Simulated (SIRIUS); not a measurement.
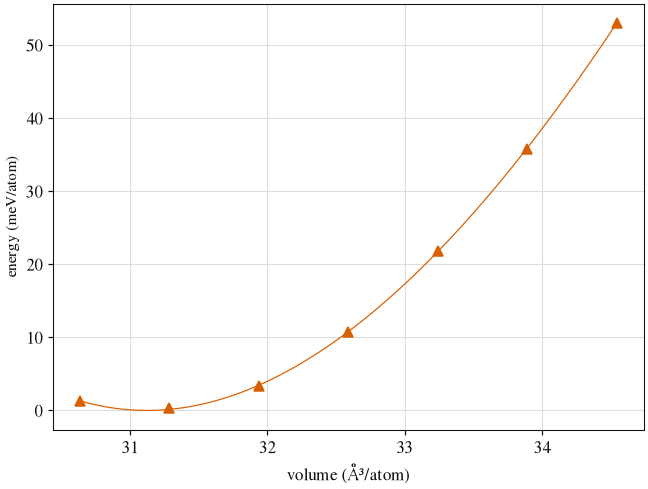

Energy against volume for GdBi, space group Fm-3m (No. 225).

A third-order Birch–Murnaghan fit gives V0 = 31.12 Å³/atom, B0 = 54.2 GPa and B′ = 4.2. The energy is 1.29 meV/atom at volume 30.63 Å³/atom and 53.03 meV/atom at 34.54 Å³/atom; the lowest computed point is at volume 31.29 Å³/atom (0.31 meV/atom), in a single well.

Method: all-electron LAPW DFT, collinear spins; energies at scaled volumes of the given cell, shape and fractions fixed, counted from the fit's minimum, third-order Birch-Murnaghan fit (SIRIUS 7.12.0). Level: PBEsol, collinear spin, no spin-orbit coupling.

```csv
setting,value
k mesh,7×7×7
occupations,Fermi–Dirac
smearing width,0.05 eV
potentials,all electron FP LAPW
program settings,"basis apw+lo standard, gk cutoff 3.51 1/bohr, pw cutoff 20 1/bohr"
```

Cell as given: a = 4.517 Å, b = 4.517 Å, c = 4.517 Å, α = 60.00°, β = 60.00°, γ = 60.00°; 2 atoms.

Limits of the calculation: spin-orbit coupling left out, heavy elements.

The PBEsol equation of state behind this (2 atoms in its input) took 25 min of wall time on one thread of Arm Neoverse V2. The host was shared with other jobs.
